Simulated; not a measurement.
# N_O in SnO2 (P4_2/mnm), charge −1, part 2 of 2

Wanted: the geometry of N_O at charge −1 in SnO2 (P4_2/mnm), and the states that it brings. We take a cell of 72 host atoms with 1 O taken out and 1 N put in.

Plane-wave PAW DFT, r2SCAN; relaxation and single points of a defect supercell at fixed charge in a uniform background.

So far: The structure; Geometry, r2SCAN.

### Step 3. Levels and charges at this geometry

Level of this step: plane-wave PAW DFT, r2SCAN; single point of a charged defect supercell on the structure relaxed with r2SCAN; PAW set soft_1.

The relaxed structure is kept and the sampling changed to a 2×2×2 shifted mesh. This run also reports how far each state near the gap is spread.

The sampling is now a 2×2×2 shifted mesh.

Input file qm1.point/input.yaml:

```yaml
crystal:
  checkpoint: "../qm1.relax.run"
  host: checkpoint
total_charge: -1
basis:
  ecutwfc: 500
  xc_grid: 2
hamiltonian:
  xc: r2scan
  pseudopotentials: { kind: paw, paw: { folder: soft_1 } }
kpoints:
  mp_grid: { grid: [2, 2, 2], shift: [0.5, 0.5, 0.5] }
scf:
  occupations: { method: fermi_dirac, width: 0.01 }
  max_iter: 100
output:
  forces: true
  eigenvalues: true
  charged_corrections:
    epsilon: [4.6, 4.6, 4.91]
    static_epsilon: [13.48, 13.48, 10.42]
    defect_position: [0.402971, 0.597029, 0.5]
  eigenstates: { localisation: true }
  populations: true
  band_densities: [{ bands: [v1, v1] }, { bands: [c1, c1] }]
  write_density: true
  write_potential: true
  volumetric_format: npy
checkpoint:
  read: "../qm1.relax.run"
  write: "../qm1.point.run"
  compress: false
  write_wavefunctions: false
  write_every: 100000
```

Command:

```bash
$ dft run input.yaml --threads 4 --pin off --max-ram 15073MiB --backend cpu --events-out ev --progress --plain --runs-dir out
```

Numbers of over 12 decimals in the logs are rounded to 6 here.

Log:

```text
[...]
crystal.checkpoint: the structure is that of <dir>, a `relax` run, at its step 4: its result, under r2scan at a charge of -1 e; 72 atoms read, 0 with a starting moment; crystal.structure_sha256 for this input is
[...]
Crystal: 72 atoms, lattice volume = 869.415 Å³
Basis set: ecut = 500 eV, 22119 PW (Γ), exchange–correlation on 144×144×144 points (8 copies of the dense FFT grid, shifted against one another)
Bands: 384, of which v1, the nominal top of the filled ones, is band 312 counted from 1 (311 counted from 0)
Symmetry: 1 space group operations
[...]
k-points: 4 of 8 (time reversal used)
[...]
Stability of the state it starts from, as read at its close in the unpolarized treatment: not read negative (Ritz values of 1 − χ₀K, real part plus size of imaginary part, from 1.0 to 1.2, by its mixing steps under no symmetry)
[...]
SCF iter   5: F=-172034.637028 eV  HF=-172034.637028 eV  |F-HF|=2.75e-8  |Δ(HF+E_count)|=   9.14e-8  Δρ=3.52e-6  dr2=8.48e-8  dr2_τ=1.01e-8  ethr=1.60e-11  ⟨swp⟩=14.8  Hψ=11122  notcnv=0
SCF 1 converged in 5 iterations: F = -172034.637028 eV  dr2 = 8.48e-8
[...]
SCF converged after 5 iterations
Free energy (F): -172034.637028 eV
[...]
Internal energy: -172034.637028 eV  (E = F + TS)
E sigma→0 (E₀):  -172034.637028 eV
Fermi energy:    11.002203 eV
[...]
--- Forces (eV/Å), atoms counted from 1 ---
  atom   1  Sn     0.00141886     0.00483307     0.00642158
  atom   2  Sn    -0.00230333    -0.00008215    -0.00191992
  [... 9 atoms left out ...]
  atom  12  O     -0.00328834    -0.00824362    -0.00816391
  [... 5 atoms left out ...]
  atom  18  O     -0.00185365    -0.00366109     0.00493932
  [... 6 atoms left out ...]
  atom  25  Sn     0.00870137    -0.01658376     0.00366939
  [... 2 atoms left out ...]
  atom  28  N      0.00163810     0.00228379    -0.00379879
  [... 7 atoms left out ...]
  atom  36  O     -0.00395603     0.00361110     0.00497375
  [... 8 atoms left out ...]
  atom  45  O      0.00221527     0.00052634     0.00434115
  [... 16 atoms left out ...]
  atom  62  Sn    -0.01087153     0.00172267    -0.00433878
  [... 2 atoms left out ...]
  atom  65  O      0.00160327    -0.00068420    -0.00412685
  [... 2 atoms left out ...]
  atom  68  Sn     0.00434259     0.02057467    -0.00286812
  [... 2 atoms left out ...]
  atom  71  O      0.00801967     0.00096012     0.00498563
  [... 1 atom left out ...]
  max |Σ_I F_I| component: 8.22e-4 eV/Å
[...]
F Makov-Payne    = n/a  (the rows are of the electrons' constant alone; dft place-levels tells what screens the charge)
[...]
--- Band table (eV) ---
[...]
[... further k-points left out ...]
--- Löwdin populations: 72 sites ---
  site symbol       q [e]
     0     Sn     12.1517
     1     Sn     12.1521
  [... 9 atoms left out ...]
    11      O      6.8689
  [... 5 atoms left out ...]
    17      O      6.8689
  [... 6 atoms left out ...]
    24     Sn     12.2258
  [... 2 atoms left out ...]
    27      N      6.0954
  [... 7 atoms left out ...]
    35      O      6.8715
  [... 8 atoms left out ...]
    44      O      6.8772
  [... 16 atoms left out ...]
    61     Sn     12.2238
  [... 2 atoms left out ...]
    64      O      6.8689
  [... 2 atoms left out ...]
    67     Sn     12.2237
  [... 2 atoms left out ...]
    70      O      6.8689
  [... 1 atom left out ...]
  spilling = 0.005086 (of n_electrons = 624.000000)
--- Band densities, each state counted as filled ---
  window                                       electrons  max residual (eV)  cut levels
  bands: [v1, v1]                               2.000000             3.3e-9           0
  bands: [c1, c1]                               2.000000             2.7e-4           0
```

Wall time 2.9 min (4 threads of Arm Neoverse V1, shared host); peak memory 7.2 GiB; 11 min of CPU time.

Under r2SCAN at a 2×2×2 shifted mesh the largest force component on this structure is 0.02 eV/Å.

From eigenstates.tsv, first k-point; energies on the run's zero. The participation number counts the atoms that a state is spread over, of 72; bands count from 0.

```csv
spin,band,energy (eV),occupation,participation,largest share on,share
both,306,8.434,2.00,32.1,O27,0.07
both,307,8.449,2.00,20.0,O45,0.17
both,308,8.699,2.00,39.5,N28,0.08
both,309,8.813,2.00,8.6,N28,0.31
both,310,8.853,2.00,9.9,N28,0.29
both,311,10.136,2.00,1.8,N28,0.74
both,312,11.860,0.00,69.2,Sn37,0.02
both,313,13.369,0.00,46.6,Sn38,0.04
both,314,13.423,0.00,47.7,Sn56,0.04
both,315,13.604,0.00,67.3,Sn2,0.02
both,316,14.093,0.00,61.2,Sn13,0.03
```

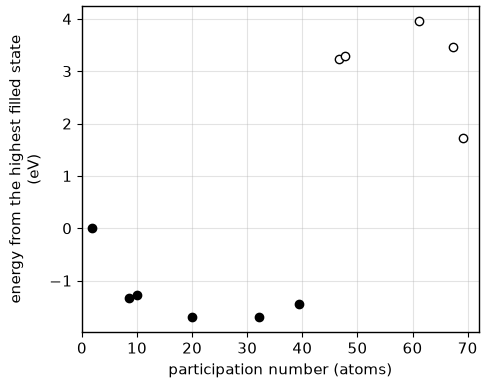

States next to the filling edge at the first k-point: energy against spread. Filled marks are occupied, open marks empty.

Under r2SCAN at the first k-point of a 2×2×2 shifted mesh, the highest filled state is spread over 2 of 72 atoms, and the lowest empty one, 1.72 eV above it, is spread over 69 of 72 atoms.

Valence electrons by atom (Löwdin), nearest atoms first, with the excess over far atoms of the same element, which can also hold differences between inequivalent host sites (the log counts sites from 0):

```csv
atom,distance from the centre (Å),electrons,excess
N28,0.01,6.095,-
Sn25,2.01,12.226,0.073
Sn62,2.01,12.224,0.071
Sn68,2.01,12.224,0.070
O45,2.66,6.877,0.008
O71,2.96,6.869,0.000
O65,2.96,6.869,0.000
O12,2.97,6.869,0.000
```

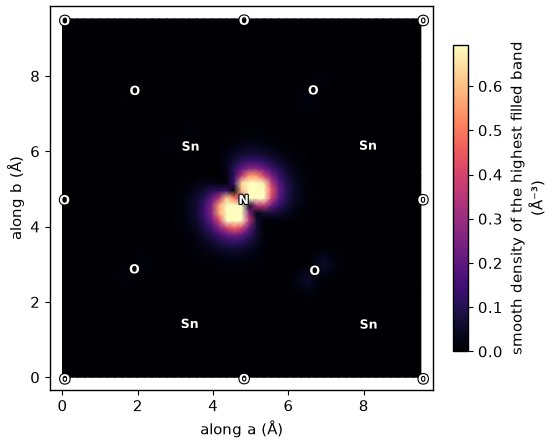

Smooth density of the highest filled band in the ab plane at fractional z = 0.500, through the centre, with atoms of Sn and O and N within 0.45 Å of it.

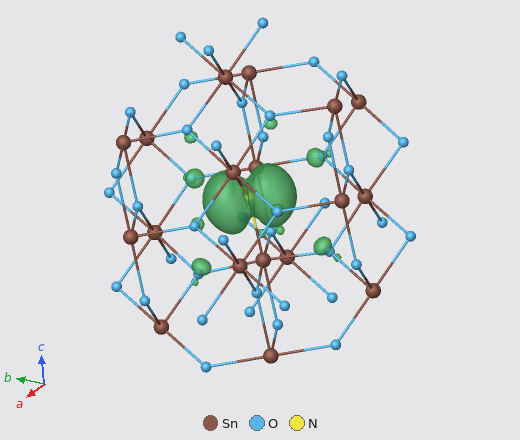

Surface of smooth density of the highest filled band = 0.047 Å⁻³, which holds about 70 % of the integral of its size. Atoms within 5.5 Å of the centre are drawn.

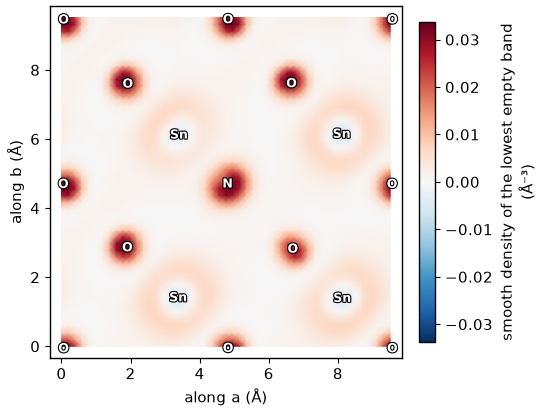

Smooth density of the lowest empty band in the ab plane at fractional z = 0.500, through the centre, with atoms of Sn and O and N within 0.45 Å of it.

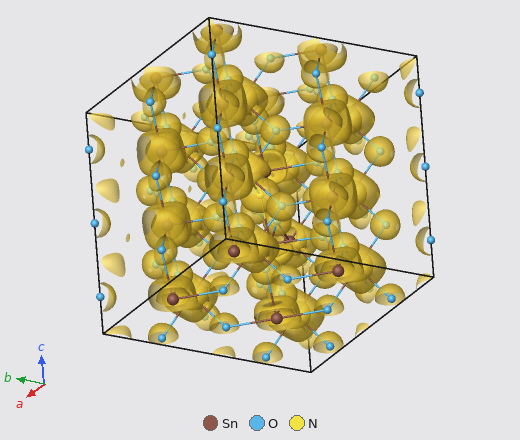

Surfaces of smooth density of the lowest empty band = ±0.0051 Å⁻³, which hold about 50 % of the integral of its size. The two colours are the two signs. Bonds to atoms that aren't drawn are left out.

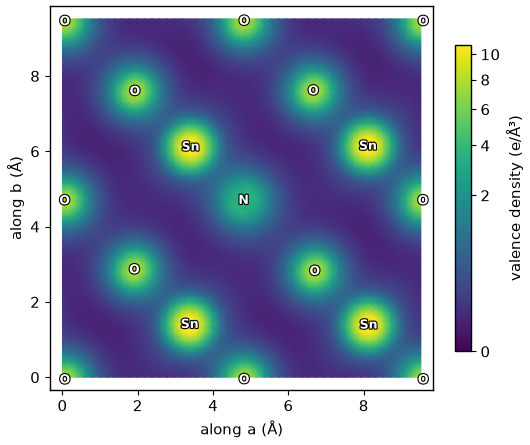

Valence density in the ab plane at fractional z = 0.500, through the centre, with atoms of Sn and O and N within 0.45 Å of it. It is the smooth field of the valence electrons, not physical close to the nuclei. The colour scale is stretched toward low values.

From the caveats of place-levels on the r2SCAN run of this state at a 2×2×2 shifted mesh, each cut to its opening words:

- charge −1: its displacements don't fall off away from the defect: farther atoms stand 0.015 Å off the host's places

### Step 4. Outcome

| Quantity | Value |
| --- | --- |
| charge | −1 |
| total moment | none, the run has no spin polarisation |
| energy gained in the first finished relaxation of this state as set up | 2.01 eV, from the randomly displaced start |
| largest displacement from the ideal sites | 0.07 Å |
| neighbours of N28 | Sn 2.00, Sn 2.02, Sn 2.02, O 2.67, O 2.96, O 2.97, O 2.97, O 2.97, O 2.98, O 2.98, O 2.98, O 2.98 Å |
| correction by place-levels, image charge and alignment (r2SCAN) | 0.15 eV |
| move of N28 off its site | 0.01 Å |
| highest filled state at the first k-point | spread over 2 of 72 atoms |
| lowest empty state at the first k-point | 1.72 eV above it, spread over 69 of 72 atoms |

What this shows: At charge −1 the cell relaxes by 2.01 eV from its start (a figure that depends in part on that start) in its first finished relaxation; after the last one (r2SCAN) atoms stand up to 0.07 Å from the ideal sites; at the first k-point the highest filled state is spread over 2 of 72 atoms and the lowest empty one lies 1.72 eV above it. place-levels (r2SCAN) holds charge −1 at 0 μB, and puts (0/−1) at 1.62 eV above the valence top, with a gap of 1.80 eV. The energy fell by 2.009 eV from the randomly displaced start; against the sites as typed, O29 ends farthest off, by 0.07 Å, once the mean shift is taken out. Against a neutral run at the same places, place-levels reads the difference in charge as narrow (0.38 Å where it is widest against the cell, wide from 1.65 Å); the carrier so read can be that of either run. What this leaves open: r2SCAN makes the gap too small and tends to spread out bound carriers; spin–orbit coupling, which can matter with heavy atoms, is left out.

[Logs are printed without paths, hosts, clocks, repeated set-up lines and the standing remarks that a program may print on its own settings, such as how far it seeks lower states.]

[Hosts, paths, dates, database ids (printed as entryN), source tags and the programs' standing remarks are cut or masked in the printed files.]

[A defect's name tells the site on which it was built; relaxed atoms can leave that site.]

[For some hosts the program warned that the k-mesh of the response run may be too coarse for force constants and the static dielectric constant; such warnings are not shown here.]
